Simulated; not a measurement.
# LaSc3S: a trial structure relaxed, part 2 of 4

Aim: relax a trial structure of LaSc3S and see where it ends.

DFT PBE, scalar-relativistic, plane waves, PAW.

## (3) Rough relaxation on the coarse mesh

Contents of input.yaml:

```yaml
crystal:
  lattice:
    - [4.6393796, 0.0, 0.0]
    - [0.0, 4.6393796, 0.0]
    - [0.0, 0.0, 4.6393796]
  atoms:
    - { symbol: La, position: [0.5, 0.5, 0.5] }
    - { symbol: Sc, position: [0.0, 0.5, 0.5] }
    - { symbol: Sc, position: [0.5, 0.5, 0.0] }
    - { symbol: Sc, position: [0.5, 0.0, 0.5] }
    - { symbol: S, position: [0.0, 0.0, 0.0] }
basis:
  ecutwfc: 420
kpoints:
  mp_grid: { grid: [4, 4, 4] }
hamiltonian:
  xc: pbe
scf:
  occupations: { method: gaussian, width: 0.1 }
  lower_state_search: "off"
output:
  forces: true
  stress: true
  eigenvalues: true
relax:
  adjacent_minimum: "off"
  f_tol: 0.04
  max_steps: 70
  cell: { stress_tol: 0.4 }
```

Started as:

```bash
$ dft run input.yaml --threads 1 --pin off --max-ram 2048MiB --backend cpu --events-out ev --progress --plain --runs-dir out
```

Output:

```text
Warning: RAYON_NUM_THREADS=1 ignored (pool sized by the plan → 1); use --threads N
Engine: dft, aarch64-unknown-linux-gnu
Pseudopotentials: kind: paw
Pseudopotential: La, paw, valence charge 11, recommended cutoff 420 eV (normal), La.paw
Pseudopotential: Sc, paw, valence charge 11, recommended cutoff 420 eV (normal), Sc.paw
Pseudopotential: S, paw, valence charge 6, recommended cutoff 420 eV (normal), S.paw
Functional definition: PBE
  parameter kappa = 0.804
  parameter beta = 0.06672455060314922
  exchange = pbe_x(kappa = kappa, mu = beta*pi^2/3)
  correlation = pbe_c(beta = beta)
Crystal: 5 atoms, lattice volume = 99.857 Å³
Basis set: ecut = 420 eV, 1935 PW (Γ), exchange–correlation on 64×64×64 points (8 copies of the dense FFT grid, shifted against one another)
Bands: 30, of which v1, the nominal top of the filled ones, is band 25 counted from 1 (24 counted from 0)
Symmetry: 48 space group operations
Space group: Pm-3m (ITA 221), of the structure as read, at distance tolerance 4.6e-5 Å
k-points: 10 of 64
Non-local potential: La, projectors of the file, l = 0: 3, l = 1: 2, l = 2: 2, l = 3: 3
Non-local potential: Sc, projectors of the file, l = 0: 3, l = 1: 2, l = 2: 3, l = 3: 1
Non-local potential: S, projectors of the file, l = 0: 2, l = 1: 2, l = 2: 2
PAW form: soft (Blöchl's): semilocal exchange-correlation on the pseudo side does not see the compensation charge
PAW one-centre angular grid: La, 590 points (default); XC on 64 Gauss nodes
PAW one-centre angular grid: Sc, 590 points (default); XC on 64 Gauss nodes
PAW one-centre angular grid: S, 110 points (default); XC on 64 Gauss nodes
Initial density: superposition of atomic densities (neutral atoms: chi_scale 0, normalization atom), corrected by the library's trained network
Initial wavefunctions: pseudopotential atomic-orbital guess
Functional: x = pbe(κ = 0.804, μ = 0.2195149727645171), c = pbe(β = 0.06672455060314922)
SCF iter   1: F=—  HF=-13552.693671 eV  |F-HF|=—  |Δ(HF+E_count)|=         —  Δρ=2.74e-2  dr2=2.48e0  ethr=1.77e-3  ⟨swp⟩=5.9  Hψ=1242  notcnv=0
preconditioner: auto → Kerker (q_TF=auto, 2.431 Å⁻¹)  [metal: Δε(μ)=0.025 eV  Ē_g=7.697 eV  σ=0.100 eV  W_gap=0.14  n_scr=26 (ndim 8)  ℏωp=18.2 eV  f_vac=0.000  D(μ)=10.26/eV (n_scr^D=146)]
SCF iter   2: F=—  HF=-13552.351333 eV  |F-HF|=—  |Δ(HF+E_count)|=   3.42e-1  Δρ=1.51e-2  dr2=7.87e-1  ethr=1.77e-3  ⟨swp⟩=2.4  Hψ=460  notcnv=0
SCF iter   3: F=—  HF=-13552.200056 eV  |F-HF|=—  |Δ(HF+E_count)|=   1.51e-1  Δρ=4.56e-3  dr2=1.70e-2  ethr=1.57e-3  ⟨swp⟩=2.7  Hψ=439  notcnv=0
SCF iter   4: F=—  HF=-13552.198624 eV  |F-HF|=—  |Δ(HF+E_count)|=   1.43e-3  Δρ=1.35e-3  dr2=5.19e-3  ethr=3.40e-5  ⟨swp⟩=2.2  Hψ=594  notcnv=0
SCF iter   5: F=—  HF=-13552.197884 eV  |F-HF|=—  |Δ(HF+E_count)|=   7.41e-4  Δρ=3.62e-4  dr2=1.91e-4  ethr=1.04e-5  ⟨swp⟩=2.0  Hψ=399  notcnv=0
SCF iter   6: F=—  HF=-13552.197897 eV  |F-HF|=—  |Δ(HF+E_count)|=   1.33e-5  Δρ=6.71e-5  dr2=4.76e-6  ethr=3.82e-7  ⟨swp⟩=2.1  Hψ=546  notcnv=0
SCF iter   7: F=—  HF=-13552.197661 eV  |F-HF|=—  |Δ(HF+E_count)|=   2.36e-4  Δρ=2.31e-5  dr2=6.33e-7  ethr=9.52e-9  ⟨swp⟩=2.0  Hψ=543  notcnv=0
SCF iter   8: F=-13552.197661 eV  HF=-13552.197661 eV  |F-HF|=2.95e-8  |Δ(HF+E_count)|=   5.62e-8  Δρ=8.64e-6  dr2=9.03e-8  ethr=2.00e-10  ⟨swp⟩=7.7  Hψ=1599  notcnv=0
SCF 1 converged in 8 iterations: F = -13552.197661 eV  dr2 = 9.03e-8
relax step   1: F+E_penalty+E_count = -13552.19766122 eV  Δ(F+E_penalty+E_count) = +0.000e0 eV  max|allowed force component| = 4.378e-29 eV/Å  Δτ_max = 0.0000 Å  P = +23.964 GPa  Ω = 99.857 Å³  (8 SCF iters, dr2 threshold 1.00e-7 eV, accepted)
Crystal: 5 atoms, lattice volume = 114.790 Å³
Basis set: ecut = 420 eV, 2205 PW (Γ), exchange–correlation on 64×64×64 points (8 copies of the dense FFT grid, shifted against one another)
Initial density: handed on by an earlier stage of this run
Initial wavefunctions: those handed on with the density
SCF iter   1: F=—  HF=-13554.709764 eV  |F-HF|=—  |Δ(HF+E_count)|=         —  Δρ=3.42e-2  dr2=5.07e0  ethr=3.10e-3  ⟨swp⟩=9.0  Hψ=1384  notcnv=0
preconditioner: auto → Kerker (q_TF=auto, 2.375 Å⁻¹)  [metal: Δε(μ)=0.029 eV  Ē_g=7.409 eV  σ=0.100 eV  W_gap=0.16  n_scr=26 (ndim 8)  ℏωp=17.0 eV  f_vac=0.000  D(μ)=6.45/eV (n_scr^D=80)]
SCF iter   2: F=—  HF=-13553.891688 eV  |F-HF|=—  |Δ(HF+E_count)|=   8.18e-1  Δρ=1.24e-2  dr2=7.94e-1  ethr=3.10e-3  ⟨swp⟩=3.3  Hψ=527  notcnv=0
SCF iter   3: F=—  HF=-13553.745862 eV  |F-HF|=—  |Δ(HF+E_count)|=   1.46e-1  Δρ=6.08e-3  dr2=6.02e-2  ethr=1.59e-3  ⟨swp⟩=3.2  Hψ=444  notcnv=0
SCF iter   4: F=—  HF=-13553.730406 eV  |F-HF|=—  |Δ(HF+E_count)|=   1.55e-2  Δρ=2.24e-3  dr2=1.70e-2  ethr=1.20e-4  ⟨swp⟩=3.0  Hψ=686  notcnv=0
SCF iter   5: F=—  HF=-13553.728049 eV  |F-HF|=—  |Δ(HF+E_count)|=   2.36e-3  Δρ=7.58e-4  dr2=6.84e-4  ethr=3.40e-5  ⟨swp⟩=2.1  Hψ=455  notcnv=0
SCF iter   6: F=—  HF=-13553.728315 eV  |F-HF|=—  |Δ(HF+E_count)|=   2.67e-4  Δρ=2.98e-4  dr2=2.88e-4  ethr=1.37e-6  ⟨swp⟩=2.0  Hψ=436  notcnv=0
SCF iter   7: F=—  HF=-13553.728461 eV  |F-HF|=—  |Δ(HF+E_count)|=   1.46e-4  Δρ=5.77e-5  dr2=6.67e-6  ethr=5.75e-7  ⟨swp⟩=2.0  Hψ=361  notcnv=0
SCF iter   8: F=-13553.728462 eV  HF=-13553.728462 eV  |F-HF|=1.07e-8  |Δ(HF+E_count)|=   9.22e-7  Δρ=1.40e-5  dr2=2.73e-7  ethr=1.00e-9  ⟨swp⟩=6.4  Hψ=1912  notcnv=0
SCF 2 converged in 8 iterations: F = -13553.728462 eV  dr2 = 2.73e-7
relax step   2: F+E_penalty+E_count = -13553.72846231 eV  Δ(F+E_penalty+E_count) = -1.531e0 eV  max|allowed force component| = 1.359e-29 eV/Å  Δτ_max = 0.0000 Å  P = +10.300 GPa  Ω = 114.790 Å³  energy of the carried Pulay correction = -2.500e-3 eV  (8 SCF iters, dr2 threshold 5.00e-7 eV, accepted)
Crystal: 5 atoms, lattice volume = 129.316 Å³
Basis set: ecut = 420 eV, 2517 PW (Γ), exchange–correlation on 64×64×64 points (8 copies of the dense FFT grid, shifted against one another)
SCF iter   1: F=—  HF=-13554.891031 eV  |F-HF|=—  |Δ(HF+E_count)|=         —  Δρ=2.62e-2  dr2=3.46e0  ethr=3.10e-3  ⟨swp⟩=10.3  Hψ=1420  notcnv=0
preconditioner: auto → Kerker (q_TF=auto, 2.329 Å⁻¹)  [metal: Δε(μ)=0.094 eV  Ē_g=7.056 eV  σ=0.100 eV  W_gap=0.41  n_scr=26 (ndim 8)  ℏωp=16.0 eV  f_vac=0.000  D(μ)=8.80/eV (n_scr^D=80)]
SCF iter   2: F=—  HF=-13554.375916 eV  |F-HF|=—  |Δ(HF+E_count)|=   5.15e-1  Δρ=8.04e-3  dr2=3.52e-1  ethr=3.10e-3  ⟨swp⟩=3.0  Hψ=505  notcnv=0
SCF iter   3: F=—  HF=-13554.311099 eV  |F-HF|=—  |Δ(HF+E_count)|=   6.48e-2  Δρ=4.49e-3  dr2=4.99e-2  ethr=7.05e-4  ⟨swp⟩=2.1  Hψ=492  notcnv=0
SCF iter   4: F=—  HF=-13554.297741 eV  |F-HF|=—  |Δ(HF+E_count)|=   1.34e-2  Δρ=1.35e-3  dr2=4.36e-3  ethr=9.97e-5  ⟨swp⟩=2.3  Hψ=590  notcnv=0
SCF iter   5: F=—  HF=-13554.297602 eV  |F-HF|=—  |Δ(HF+E_count)|=   1.39e-4  Δρ=5.18e-4  dr2=3.69e-4  ethr=8.72e-6  ⟨swp⟩=2.1  Hψ=483  notcnv=0
SCF iter   6: F=—  HF=-13554.298522 eV  |F-HF|=—  |Δ(HF+E_count)|=   9.20e-4  Δρ=1.44e-4  dr2=3.92e-5  ethr=7.38e-7  ⟨swp⟩=2.0  Hψ=392  notcnv=0
SCF iter   7: F=—  HF=-13554.298533 eV  |F-HF|=—  |Δ(HF+E_count)|=   1.12e-5  Δρ=3.07e-5  dr2=1.79e-6  ethr=7.84e-8  ⟨swp⟩=2.0  Hψ=483  notcnv=0
SCF iter   8: F=-13554.298534 eV  HF=-13554.298534 eV  |F-HF|=3.42e-8  |Δ(HF+E_count)|=   7.69e-7  Δρ=8.79e-6  dr2=1.50e-7  ethr=1.00e-9  ⟨swp⟩=7.6  Hψ=1685  notcnv=0
SCF 3 converged in 8 iterations: F = -13554.298534 eV  dr2 = 1.50e-7
relax step   3: F+E_penalty+E_count = -13554.29853408 eV  Δ(F+E_penalty+E_count) = -5.701e-1 eV  max|allowed force component| = 4.970e-29 eV/Å  Δτ_max = 0.0000 Å  P = +3.091 GPa  Ω = 129.316 Å³  energy of the carried Pulay correction = -4.622e-3 eV  (8 SCF iters, dr2 threshold 5.00e-7 eV, accepted)
Crystal: 5 atoms, lattice volume = 136.723 Å³
Basis set: ecut = 420 eV, 2721 PW (Γ), exchange–correlation on 64×64×64 points (8 copies of the dense FFT grid, shifted against one another)
iter 1 solved again at ethr=1.45e-3 eV; its pass at ethr=3.10e-3 eV (dr2=7.26e-1 eV) is discarded
SCF iter   1: F=—  HF=-13554.497363 eV  |F-HF|=—  |Δ(HF+E_count)|=         —  Δρ=1.17e-2  dr2=7.29e-1  ethr=1.45e-3  ⟨swp⟩=1.0  Hψ=1843  notcnv=0
preconditioner: auto → Kerker (q_TF=auto, 2.307 Å⁻¹)  [metal: Δε(μ)=0.041 eV  Ē_g=3.678 eV  σ=0.100 eV  W_gap=0.22  n_scr=26 (ndim 8)  ℏωp=13.5 eV  f_vac=0.000  D(μ)=11.37/eV (n_scr^D=146)]
SCF iter   2: F=—  HF=-13554.415074 eV  |F-HF|=—  |Δ(HF+E_count)|=   8.23e-2  Δρ=5.32e-3  dr2=1.87e-1  ethr=1.45e-3  ⟨swp⟩=2.1  Hψ=337  notcnv=0
SCF iter   3: F=—  HF=-13554.385001 eV  |F-HF|=—  |Δ(HF+E_count)|=   3.01e-2  Δρ=1.61e-3  dr2=1.04e-2  ethr=3.75e-4  ⟨swp⟩=1.9  Hψ=521  notcnv=0
SCF iter   4: F=—  HF=-13554.382698 eV  |F-HF|=—  |Δ(HF+E_count)|=   2.30e-3  Δρ=6.42e-4  dr2=8.78e-4  ethr=2.09e-5  ⟨swp⟩=2.0  Hψ=546  notcnv=0
SCF iter   5: F=—  HF=-13554.382624 eV  |F-HF|=—  |Δ(HF+E_count)|=   7.35e-5  Δρ=2.14e-4  dr2=6.18e-5  ethr=1.76e-6  ⟨swp⟩=2.4  Hψ=462  notcnv=0
SCF iter   6: F=—  HF=-13554.383723 eV  |F-HF|=—  |Δ(HF+E_count)|=   1.10e-3  Δρ=5.27e-5  dr2=5.81e-6  ethr=1.24e-7  ⟨swp⟩=2.0  Hψ=421  notcnv=0
SCF iter   7: F=-13554.383726 eV  HF=-13554.383725 eV  |F-HF|=5.01e-8  |Δ(HF+E_count)|=   2.44e-6  Δρ=1.37e-5  dr2=4.14e-7  ethr=1.00e-9  ⟨swp⟩=7.1  Hψ=1899  notcnv=0
SCF 4 converged in 7 iterations: F = -13554.383726 eV  dr2 = 4.14e-7
relax step   4: F+E_penalty+E_count = -13554.38372555 eV  Δ(F+E_penalty+E_count) = -8.519e-2 eV  max|allowed force component| = 1.238e-29 eV/Å  Δτ_max = 0.0000 Å  P = +0.743 GPa  Ω = 136.723 Å³  energy of the carried Pulay correction = -5.606e-3 eV  (7 SCF iters, dr2 threshold 5.00e-7 eV, accepted)
Crystal: 5 atoms, lattice volume = 139.615 Å³
Basis set: ecut = 420 eV, 2777 PW (Γ), exchange–correlation on 64×64×64 points (8 copies of the dense FFT grid, shifted against one another)
iter 1 solved again at ethr=1.87e-4 eV; its pass at ethr=3.10e-3 eV (dr2=9.37e-2 eV) is discarded
SCF iter   1: F=—  HF=-13554.403828 eV  |F-HF|=—  |Δ(HF+E_count)|=         —  Δρ=4.13e-3  dr2=9.33e-2  ethr=1.87e-4  ⟨swp⟩=1.0  Hψ=1731  notcnv=0
preconditioner: auto → Kerker (q_TF=auto, 2.299 Å⁻¹)  [metal: Δε(μ)=0.078 eV  Ē_g=3.569 eV  σ=0.100 eV  W_gap=0.41  n_scr=26 (ndim 8)  ℏωp=13.3 eV  f_vac=0.000  D(μ)=8.79/eV (n_scr^D=80)]
SCF iter   2: F=—  HF=-13554.393003 eV  |F-HF|=—  |Δ(HF+E_count)|=   1.08e-2  Δρ=1.91e-3  dr2=2.49e-2  ethr=1.87e-4  ⟨swp⟩=1.5  Hψ=316  notcnv=0
SCF iter   3: F=—  HF=-13554.389029 eV  |F-HF|=—  |Δ(HF+E_count)|=   3.97e-3  Δρ=5.58e-4  dr2=1.12e-3  ethr=4.97e-5  ⟨swp⟩=2.0  Hψ=423  notcnv=0
SCF iter   4: F=—  HF=-13554.388727 eV  |F-HF|=—  |Δ(HF+E_count)|=   3.02e-4  Δρ=1.94e-4  dr2=8.57e-5  ethr=2.24e-6  ⟨swp⟩=2.0  Hψ=516  notcnv=0
SCF iter   5: F=—  HF=-13554.389896 eV  |F-HF|=—  |Δ(HF+E_count)|=   1.17e-3  Δρ=7.14e-5  dr2=7.29e-6  ethr=1.71e-7  ⟨swp⟩=2.5  Hψ=452  notcnv=0
SCF iter   6: F=—  HF=-13554.389900 eV  |F-HF|=—  |Δ(HF+E_count)|=   3.63e-6  Δρ=1.80e-5  dr2=7.29e-7  ethr=1.46e-8  ⟨swp⟩=2.3  Hψ=539  notcnv=0
SCF iter   7: F=-13554.389900 eV  HF=-13554.389900 eV  |F-HF|=8.18e-9  |Δ(HF+E_count)|=   2.00e-7  Δρ=5.23e-6  dr2=6.44e-8  ethr=1.00e-9  ⟨swp⟩=7.9  Hψ=1557  notcnv=0
SCF 5 converged in 7 iterations: F = -13554.389900 eV  dr2 = 6.44e-8
relax step   5: F+E_penalty+E_count = -13554.38989998 eV  Δ(F+E_penalty+E_count) = -6.174e-3 eV  max|allowed force component| = 2.139e-29 eV/Å  Δτ_max = 0.0000 Å  P = -0.002 GPa  Ω = 139.615 Å³  energy of the carried Pulay correction = -5.973e-3 eV  (7 SCF iters, dr2 threshold 5.00e-7 eV, accepted)
Basis set: ecut = 420 eV, 2777 PW (Γ), exchange–correlation on 72×72×72 points (8 copies of the dense FFT grid, shifted against one another)
Initial wavefunctions: pseudopotential atomic-orbital guess (no wavefunctions were taken with the density)
iter 1 solved again at ethr=3.48e-7 eV; its pass at ethr=3.10e-3 eV (dr2=1.74e-4 eV) is discarded
SCF iter   1: F=—  HF=-13554.405696 eV  |F-HF|=—  |Δ(HF+E_count)|=         —  Δρ=3.60e-4  dr2=2.18e-5  ethr=3.48e-7  ⟨swp⟩=3.5  Hψ=2263  notcnv=0
preconditioner: auto → Kerker (q_TF=auto, 2.299 Å⁻¹)  [metal: Δε(μ)=0.095 eV  Ē_g=3.516 eV  σ=0.100 eV  W_gap=0.45  n_scr=26 (ndim 8)  ℏωp=13.3 eV  f_vac=0.000  D(μ)=6.77/eV (n_scr^D=56)]
SCF iter   2: F=—  HF=-13554.405722 eV  |F-HF|=—  |Δ(HF+E_count)|=   2.61e-5  Δρ=1.91e-4  dr2=5.69e-6  ethr=4.35e-8  ⟨swp⟩=2.2  Hψ=484  notcnv=0
SCF iter   3: F=—  HF=-13554.405749 eV  |F-HF|=—  |Δ(HF+E_count)|=   2.72e-5  Δρ=1.81e-5  dr2=1.04e-7  ethr=1.14e-8  ⟨swp⟩=2.0  Hψ=522  notcnv=0
SCF iter   4: F=—  HF=-13554.405747 eV  |F-HF|=—  |Δ(HF+E_count)|=   1.84e-6  Δρ=2.53e-6  dr2=6.28e-9  ethr=2.08e-10  ⟨swp⟩=2.2  Hψ=537  notcnv=0
iter 5 did not close the SCF: its close was put off for the readings that it lacked (scf_convergence_deferred on its scf_iter line)
SCF iter   5: F=-13554.405747 eV  HF=-13554.405747 eV  |F-HF|=1.71e-10  |Δ(HF+E_count)|=   4.76e-9  Δρ=7.90e-7  dr2=8.39e-10  ethr=1.26e-11  ⟨swp⟩=2.4  Hψ=502  notcnv=0
SCF iter   6: F=-13554.405747 eV  HF=-13554.405747 eV  |F-HF|=4.37e-11  |Δ(HF+E_count)|=  1.16e-10  Δρ=2.07e-7  dr2=7.10e-11  ethr=1.68e-12  ⟨swp⟩=3.4  Hψ=1270  notcnv=0
SCF 6 converged in 6 iterations: F = -13554.405747 eV  dr2 = 7.10e-11
relax step   6: F+E_penalty+E_count = -13554.40574734 eV  Δ(F+E_penalty+E_count) = -1.585e-2 eV  max|allowed force component| = 1.063e-29 eV/Å  Δτ_max = 0.0000 Å  P = +0.221 GPa  Ω = 139.615 Å³  stress off target by 2.21e-1 GPa  SCF on the basis re-selected at this cell (its energy is not comparable with the rows above)  (6 SCF iters)
basis re-selected at this cell: Δ(F+E_penalty+E_count) = -1.585e-2 eV, ΔP = +0.222 GPa vs the last step (what re-selecting the basis moved, of the pressure what is left beyond the Pulay correction that the steps carried, after the strain that the cell walked since its last selection, with what the two solves' SCF thresholds leave and, on support functions, any second-order correction that the steps lacked; it is no measure of the basis error at this ecutwfc). The dense FFT grid was sized anew with the basis: this SCF ran on 36×36×36 points, the steps before it on 32×32×32, so part of this shift can come from that change (see relax.cell in the input reference). This SCF's stress stands 2.21e-1 GPa from its target on what of the cell is left free (relax.cell.stress_tol is 4.00e-1 GPa) and its largest allowed force component is 1.06e-29 eV/Å (relax.f_tol is 4.00e-2 eV/Å): within both
SCF converged after 6 iterations
Free energy (F): -13554.405747 eV
Harris-Foulkes:  -13554.405747 eV  (|F-HF|=4.37e-11)
Internal energy: -13554.371907 eV  (E = F + TS)
E sigma→0 (E₀):  -13554.388827 eV
Entropy (-TS):   -0.033840 eV (-6.768 meV/atom)
Fermi energy:    8.400259 eV
--- Per-component energies (eV) ---
  E_band       = -598.992619
  E_kinetic    = 1100.189459
  E_local      = -3764.965566  (includes V_loc(G=0)·N_el)
  E_nonlocal   = 381.188419
  E_hartree    = 1366.026979
  E_xc         = -552.272656
  E_vxc        = -626.647587  (∫ρ·V_xc dr)
  E_paw        = -8886.246278  (= ΣΔE_a)
  E_vpaw       = -420.811326  (= ΣTr[D̂ρ^β])
  E_aug_tail   = 0.000030  (compensation charges beyond the density's cutoff)
  E_ewald      = -3198.292295
  E_smearing   = -0.033840  (= −TS)
  E_closure    = -0.000000  (closes the sum)
  Σ components = -13554.405747   (vs F -13554.405747, Δ=0.00e0)
--- Forces (eV/Å), atoms counted from 1 ---
  atom   1  La    -0.00000000    -0.00000000     0.00000000
  atom   2  Sc    -0.00000000    -0.00000000     0.00000000
  atom   3  Sc    -0.00000000    -0.00000000    -0.00000000
  atom   4  Sc    -0.00000000    -0.00000000    -0.00000000
  atom   5  S      0.00000000    -0.00000000    -0.00000000
  max |Σ_I F_I| component: 2.33e-29 eV/Å
--- Stress (GPa, compression-positive) ---
        0.220574      -0.000000      -0.000000
       -0.000000       0.220574      -0.000000
       -0.000000      -0.000000       0.220574
  P = ⅓ Tr σ = 0.2206 GPa (2.206 kbar)
--- Band table (eV; the first three rows and the last of 10) ---
  k-point 0: bands = ["-41.3009", "-41.2785", "-41.2785", "-23.3524", "-20.1609", "-20.1609", "-20.1609", "-19.9867", "-19.9867", "-19.9867", "-19.9733", "-19.9733", "-19.9733", "-7.1171", "-7.1171", "-7.1171", "-3.6497", "6.0311", "6.0311", "6.0311", "6.0458", "6.3857", "6.3857", "6.3857", "7.0253", "7.0253", "8.4481", "8.4481", "9.8430", "10.1640"]
  k-point 1: bands = ["-41.2979", "-41.2810", "-41.2785", "-23.4446", "-20.1539", "-20.1539", "-20.0348", "-19.9894", "-19.9894", "-19.9871", "-19.9770", "-19.9770", "-19.9225", "-7.4227", "-7.1304", "-7.1304", "-3.6245", "5.0772", "5.7835", "5.7835", "6.4436", "7.0048", "7.0048", "7.0744", "7.1487", "7.7424", "8.5802", "9.0099", "9.5871", "9.9137"]
  k-point 2: bands = ["-41.2934", "-41.2851", "-41.2785", "-23.5295", "-20.1462", "-20.1462", "-20.0060", "-19.9942", "-19.9942", "-19.9875", "-19.9793", "-19.9793", "-19.7791", "-7.7173", "-7.1435", "-7.1435", "-3.5997", "4.6750", "5.6766", "5.6766", "6.5058", "7.2743", "7.7329", "7.7329", "7.8376", "8.1894", "8.7958", "9.0890", "9.0890", "9.3479"]
  k-point 9: bands = ["-41.2851", "-41.2851", "-41.2851", "-23.8350", "-20.0336", "-20.0336", "-20.0336", "-19.9944", "-19.9944", "-19.9560", "-19.9560", "-19.9560", "-19.3956", "-7.7668", "-7.7668", "-7.7668", "-3.5662", "5.3345", "5.3345", "5.3345", "7.9364", "7.9364", "7.9364", "8.7619", "8.7619", "8.7619", "8.8087", "9.4763", "9.4763", "9.4763"]
--- Relaxed structure (5 steps of the walk, 5 accepted, 1 SCFs on fresh bases) ---
  F+E_penalty+E_count = -13554.40574734 eV   max|allowed force component| = 1.063e-29 eV/Å   (the final SCF, on the basis selected at the relaxed cell)
  cell:  # Å, volume = 139.6154 Å³
    - [5.187734880692526, -3.6512421862341344e-33, -1.4123486258839727e-33]
    - [-1.596916912221083e-33, 5.187734880692526, 0.0]
    - [-4.750627196155183e-33, -2.5679065925163143e-34, 5.187734880692526]
  atoms:
    - { symbol: La, position: [0.5, 0.5, 0.5] }
    - { symbol: Sc, position: [3.1999343163835316e-36, 0.5, 0.5] }
    - { symbol: Sc, position: [0.5, 0.5, 7.78362401164578e-37] }
    - { symbol: Sc, position: [0.5, 1.0378165349132966e-36, 0.5] }
    - { symbol: S, position: [-1.2151101930219827e-35, -1.2324071353598194e-36, -1.8161789362184566e-36] }
```

Run time: 13 s. Hardware: 1 thread of Arm Neoverse V2, shared host; peak memory 0.41 GiB.

The steps of the relaxation:

```csv
step,energy from step 1 (eV/cell),largest force component (eV/Å),pressure (GPa),volume (Å³)
1,0.0000,0.0000,23.96,99.86
2,-1.5308,0.0000,10.30,114.79
3,-2.1009,0.0000,3.09,129.32
4,-2.1861,0.0000,0.74,136.72
5,-2.1922,0.0000,0.00,139.62
6,-2.2081,0.0000,0.22,139.62
```

Step 1 is the start. Step 6 repeats the geometry before it on a plane-wave basis chosen anew for that cell, so its energy need not be comparable with the rows above.

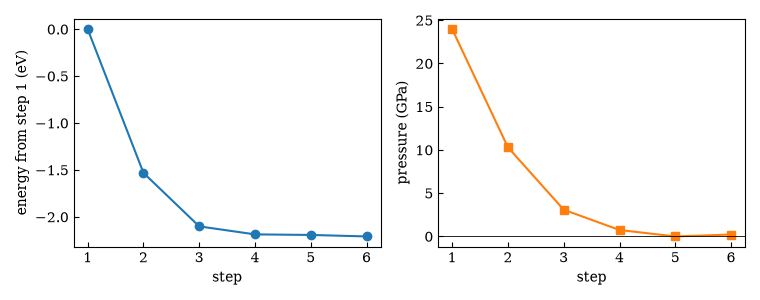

Energy and pressure along the relaxation.

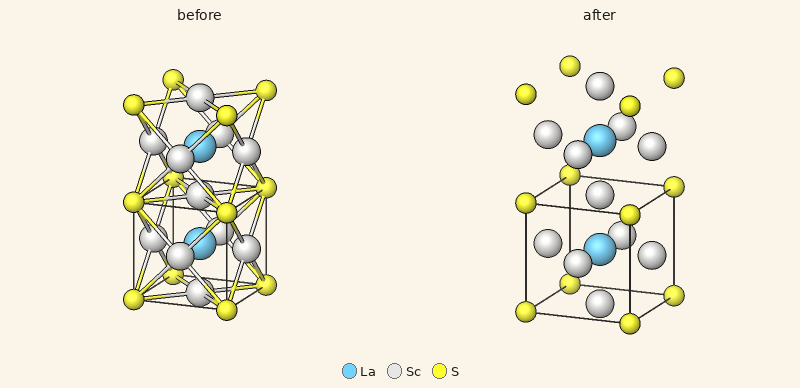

The structure before (left) and after (right) the relaxation, drawn at the same scale.

|  | before | after | change |
| --- | --- | --- | --- |
| a (Å) | 4.639 | 5.188 | +11.8 % |
| b (Å) | 4.639 | 5.188 | +11.8 % |
| c (Å) | 4.639 | 5.188 | +11.8 % |
| volume (Å³/atom) | 19.97 | 27.92 | +39.8 % |
| shortest distance (Å) | 2.320 | 2.594 | +11.8 % |
| space group (0.01 Å) | Pm-3m | Pm-3m | same |

The run keeps the 48 symmetry operations of the start, so it could not have lowered the symmetry.

(Continued in part 3 of 4.)
